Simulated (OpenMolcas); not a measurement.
# Multiconfigurational calculation for Mn²⁺

System: Mn²⁺, among 6 point charges of −1 e at 1.57 Å, octahedron (Oh), whose field is part of the energies.
Method: state-averaged SS-CASPT2, IPEA shift 0.25, imaginary shift 0.1 hartree, closed shells 3s 3p correlated, active space 5 electrons in the shell 3d, basis ANO-RCC-VDZP, DKH2 scalar Hamiltonian, spin-orbit coupling by RASSI with atomic mean-field integrals (OpenMolcas).

Input:
```
&GATEWAY
Coord
1

Mn 0.0 0.0 0.0
Basis=ANO-RCC-VDZP
Group=XYZ
NoMove
AngMom=0.0 0.0 0.0
AMFI
XField
3 Angstrom 0
1.570000 0.000000 0.000000 -1.000000
0.000000 1.570000 0.000000 -1.000000
0.000000 0.000000 1.570000 -1.000000
&SEWARD
&RASSCF
FileOrb=start.orb
Symmetry=1
Spin=6
nActEl=5 0 0
Inactive=3 6
Ras2=5 0
CIRoot=1 1 1
SDav=1
CIMx=300
Iter=120 100
PrWF=0.3
OrbListing=Nothing
MaxOrb=0
>>> COPY $Project.JobIph JOB001
&RASSCF
FileOrb=start.orb
Symmetry=1
Spin=4
nActEl=5 0 0
Inactive=3 6
Ras2=5 0
CIRoot=24 24 1
SDav=24
CIMx=300
Iter=120 100
PrWF=0.3
OrbListing=Nothing
MaxOrb=0
>>> COPY $Project.JobIph JOB002
&RASSCF
FileOrb=start.orb
Symmetry=1
Spin=2
nActEl=5 0 0
Inactive=3 6
Ras2=5 0
CIRoot=75 75 1
SDav=75
CIMx=300
Iter=120 100
PrWF=0.3
OrbListing=Nothing
MaxOrb=0
>>> COPY $Project.JobIph JOB003
&RASSI
NrOfJobIphs=3 1 24 75
1
1 2 3 4 5 6 7 8 9 10 11 12 13 14 15 16 17 18 19 20 21 22 23 24
1 2 3 4 5 6 7 8 9 10 11 12 13 14 15 16 17 18 19 20 21 22 23 24 25 26 27
28 29 30 31 32 33 34 35 36 37 38 39 40 41 42 43 44 45 46 47 48 49 50 51
52 53 54 55 56 57 58 59 60 61 62 63 64 65 66 67 68 69 70 71 72 73 74 75
IphNames
JOB001
JOB002
JOB003
EJob
SpinOrbit
DIPRint=1.0
SOCoupling=1000.0
Subsets=2
Property=9
'ANGMOM' 1 'ANGMOM' 2 'ANGMOM' 3 'MLTPL  1' 1 'MLTPL  1' 2 'MLTPL  1' 3
'AMFI' 1 'AMFI' 2 'AMFI' 3
SOProperty=3
'ANGMOM' 1 'ANGMOM' 2 'ANGMOM' 3
>>> COPY JOB001 $Project.JobIph
&CASPT2
Multistate=1 1
Frozen=2 3
IPEA=0.25
Imaginary=0.1
MaxIter=60
WThr=0.0 0.3 0.05
PrWF=0.5
NoMix
>>> COPY JOB002 $Project.JobIph
&CASPT2
Multistate=24 1 2 3 4 5 6 7 8 9 10 11 12 13 14 15 16 17 18 19 20 21 22
23 24
NoMult
Frozen=2 3
IPEA=0.25
Imaginary=0.1
MaxIter=60
WThr=0.0 0.3 0.05
PrWF=0.5
NoMix
>>> COPY JOB003 $Project.JobIph
&CASPT2
Multistate=75 1 2 3 4 5 6 7 8 9 10 11 12 13 14 15 16 17 18 19 20 21 22
23 24 25 26 27 28 29 30 31 32 33 34 35 36 37 38 39 40 41 42 43 44 45 46
47 48 49 50 51 52 53 54 55 56 57 58 59 60 61 62 63 64 65 66 67 68 69 70
71 72 73 74 75
NoMult
Frozen=2 3
IPEA=0.25
Imaginary=0.1
MaxIter=60
WThr=0.0 0.3 0.05
PrWF=0.5
NoMix
```

The file start.orb holds starting orbitals from an earlier step. A driver script formed the levels outside the program, from RASSI's spin-orbit matrix and the CASPT2 energies (for multi-state variants, the effective Hamiltonian), averaged over the components of each term or state. The log and the time are those of the CASPT2 step.

Run as:
```bash
OMP_NUM_THREADS=1 MOLCAS_MEM=1689 MOLCAS_PROJECT=a pymolcas a.inp > a.log  # once for each step of the input, in one work folder
```

Output (extracts):
```
--- CASPT2 ---
Orbital specifications:
      -----------------------

      Symmetry species                           1   2
                                                ag  au
      Frozen orbitals                            2   3
      Inactive orbitals                          1   3
      Active orbitals                            5   0
      Secondary orbitals                         7  13
      Deleted orbitals                           0   0
      Number of basis functions                 15  19
Type of calculation                        SS-CASPT2
      Fock operator                              state-specific
      IPEA shift                                 0.25
      Real shift                                 0.00
      Imaginary shift                            0.10
      The input orbitals will be transformed to quasi-canonical
Reference energy:       -1160.6722164898
      E2 (Non-variational):      -0.3135116483
      Shift correction:          -0.0001594589
      E2 (Variational):          -0.3136711072
      Total energy:           -1160.9858875969
      Residual norm:              0.0000002645
      Reference weight:           0.94369
      Contributions to the CASPT2 correlation energy
      Active & Virtual Only:         -0.0713965678
      One Inactive Excited:          -0.1526684478
      Two Inactive Excited:          -0.0894466326
::    CASPT2 Root  1     Total energy:  -1160.98588760
--- CASPT2 ---
Orbital specifications:
      -----------------------

      Symmetry species                           1   2
                                                ag  au
      Frozen orbitals                            2   3
      Inactive orbitals                          1   3
      Active orbitals                            5   0
      Secondary orbitals                         7  13
      Deleted orbitals                           0   0
      Number of basis functions                 15  19
Type of calculation                        SS-CASPT2
      Fock operator                              state-specific
      IPEA shift                                 0.25
      Real shift                                 0.00
      Imaginary shift                            0.10
      The input orbitals will be transformed to quasi-canonical
Reference energy:       -1160.5567204763
      E2 (Non-variational):      -0.3282781663
      Shift correction:          -0.0001704627
      E2 (Variational):          -0.3284486290
      Total energy:           -1160.8851691053
      Residual norm:              0.0000001660
      Reference weight:           0.94117
      Contributions to the CASPT2 correlation energy
      Active & Virtual Only:         -0.0804525265
      One Inactive Excited:          -0.1538782492
      Two Inactive Excited:          -0.0939473906
Reference energy:       -1160.5567204763
      E2 (Non-variational):      -0.3282750943
      Shift correction:          -0.0001704934
      E2 (Variational):          -0.3284455876
      Total energy:           -1160.8851660639
      Residual norm:              0.0000001664
      Reference weight:           0.94117
      Contributions to the CASPT2 correlation energy
      Active & Virtual Only:         -0.0804550780
      One Inactive Excited:          -0.1538732837
      Two Inactive Excited:          -0.0939467326
::    CASPT2 Root  1     Total energy:  -1160.88516911
::    CASPT2 Root  2     Total energy:  -1160.88516606
::    CASPT2 Root  3     Total energy:  -1160.88516516
::    CASPT2 Root  4     Total energy:  -1160.86951946
::    CASPT2 Root  5     Total energy:  -1160.86947277
::    CASPT2 Root  6     Total energy:  -1160.86956388
::    CASPT2 Root  7     Total energy:  -1160.85827972
::    CASPT2 Root  8     Total energy:  -1160.85856617
::    CASPT2 Root  9     Total energy:  -1160.85574325
::    CASPT2 Root 10     Total energy:  -1160.84517927
::    CASPT2 Root 11     Total energy:  -1160.84521712
::    CASPT2 Root 12     Total energy:  -1160.84523260
::    CASPT2 Root 13     Total energy:  -1160.83002271
::    CASPT2 Root 14     Total energy:  -1160.82996698
::    CASPT2 Root 15     Total energy:  -1160.81132827
::    CASPT2 Root 16     Total energy:  -1160.81191269
::    CASPT2 Root 17     Total energy:  -1160.81192181
::    CASPT2 Root 18     Total energy:  -1160.77350285
::    CASPT2 Root 19     Total energy:  -1160.77350263
::    CASPT2 Root 20     Total energy:  -1160.77339148
::    CASPT2 Root 21     Total energy:  -1160.76732675
::    CASPT2 Root 22     Total energy:  -1160.74531217
::    CASPT2 Root 23     Total energy:  -1160.74548549
::    CASPT2 Root 24     Total energy:  -1160.74547118
--- CASPT2 ---
Orbital specifications:
      -----------------------

      Symmetry species                           1   2
                                                ag  au
      Frozen orbitals                            2   3
      Inactive orbitals                          1   3
      Active orbitals                            5   0
      Secondary orbitals                         7  13
      Deleted orbitals                           0   0
      Number of basis functions                 15  19
Type of calculation                        SS-CASPT2
      Fock operator                              state-specific
      IPEA shift                                 0.25
      Real shift                                 0.00
      Imaginary shift                            0.10
      The input orbitals will be transformed to quasi-canonical
Reference energy:       -1160.5134710189
      E2 (Non-variational):      -0.3333022584
      Shift correction:          -0.0001703218
      E2 (Variational):          -0.3334725803
      Total energy:           -1160.8469435991
      Residual norm:              0.0000000956
      Reference weight:           0.94080
      Contributions to the CASPT2 correlation energy
      Active & Virtual Only:         -0.0836193442
      One Inactive Excited:          -0.1564232986
      Two Inactive Excited:          -0.0932596156
Reference energy:       -1160.5134710188
      E2 (Non-variational):      -0.3330750226
      Shift correction:          -0.0001691493
      E2 (Variational):          -0.3332441718
      Total energy:           -1160.8467151907
      Residual norm:              0.0000000968
      Reference weight:           0.94095
      Contributions to the CASPT2 correlation energy
      Active & Virtual Only:         -0.0834773236
      One Inactive Excited:          -0.1563708651
      Two Inactive Excited:          -0.0932268338
::    CASPT2 Root  1     Total energy:  -1160.84694360
::    CASPT2 Root  2     Total energy:  -1160.84671519
::    CASPT2 Root  3     Total energy:  -1160.84662365
::    CASPT2 Root  4     Total energy:  -1160.83036175
::    CASPT2 Root  5     Total energy:  -1160.82136721
::    CASPT2 Root  6     Total energy:  -1160.82144308
::    CASPT2 Root  7     Total energy:  -1160.82118524
::    CASPT2 Root  8     Total energy:  -1160.82058864
::    CASPT2 Root  9     Total energy:  -1160.82078905
::    CASPT2 Root 10     Total energy:  -1160.82070771
::    CASPT2 Root 11     Total energy:  -1160.81428522
::    CASPT2 Root 12     Total energy:  -1160.81443707
::    CASPT2 Root 13     Total energy:  -1160.79777184
::    CASPT2 Root 14     Total energy:  -1160.79567001
::    CASPT2 Root 15     Total energy:  -1160.79548399
::    CASPT2 Root 16     Total energy:  -1160.79548234
::    CASPT2 Root 17     Total energy:  -1160.80263271
::    CASPT2 Root 18     Total energy:  -1160.80246103
::    CASPT2 Root 19     Total energy:  -1160.79680927
::    CASPT2 Root 20     Total energy:  -1160.79680707
::    CASPT2 Root 21     Total energy:  -1160.79676050
::    CASPT2 Root 22     Total energy:  -1160.77854009
::    CASPT2 Root 23     Total energy:  -1160.77854444
::    CASPT2 Root 24     Total energy:  -1160.77788913
::    CASPT2 Root 25     Total energy:  -1160.76744370
::    CASPT2 Root 26     Total energy:  -1160.76703113
::    CASPT2 Root 27     Total energy:  -1160.76711201
::    CASPT2 Root 28     Total energy:  -1160.75767402
::    CASPT2 Root 29     Total energy:  -1160.76452125
::    CASPT2 Root 30     Total energy:  -1160.76443023
```

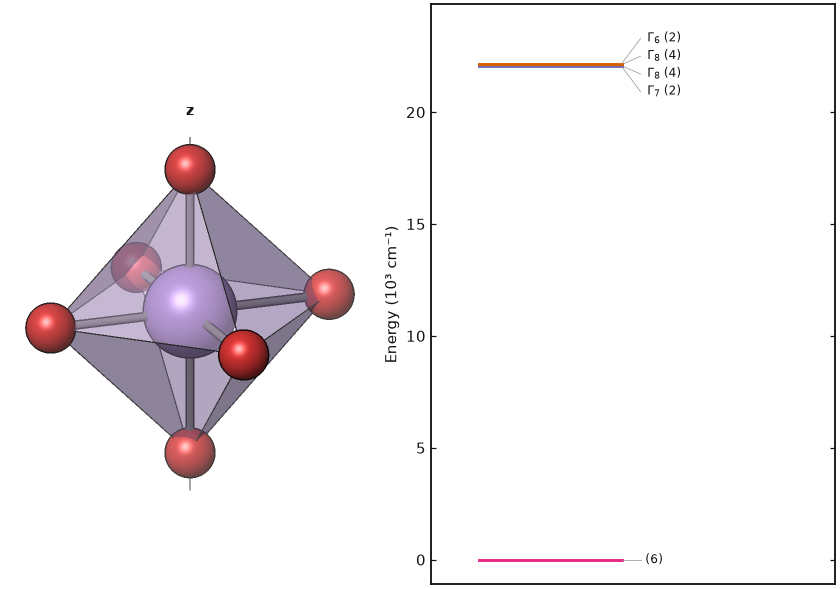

Fig. 1: Mn²⁺ (3d⁵) among 6 point charges of −1 e at 1.57 Å, arranged as: octahedron (Oh), with its levels. Labels give the representation in O, Td, D4 or D3 as the site allows (double group for half-integer spin) where it could be assigned and, in brackets, the degeneracy; spin-free states, where drawn, share the zero of the spin-orbit levels. The ground level is 6-fold degenerate, 100 % from states of spin multiplicity 6. The next level lies at 22,100 cm⁻¹ (Γ₇).

Summary:

- outcome: converged; degenerate states are split by up to 284 cm⁻¹
- energy of the lowest spin-free term: −1160.98589 hartree
- energy of the lowest spin-orbit level: −1160.98597 hartree
- CASPT2 correlation energy: −0.3137 hartree
- largest spread among components of a term: 284.1 cm⁻¹
- lowest reference weight: 0.928
- hardware: 1 thread of Intel Xeon (Granite Rapids), 10 GiB of memory available, shared host
- wall time: 4 s

Remarks:

The components of ²T1, which symmetry makes degenerate, are split by 284 cm⁻¹ in CASPT2, and those of 10 more by over 50 cm⁻¹. This is an artefact; the levels of such states rest on averages and are uncertain by about as much. To bear in mind: point charges lack covalency, field too small at true ligand charges; small active space favours high spin, ground spin may be wrong.
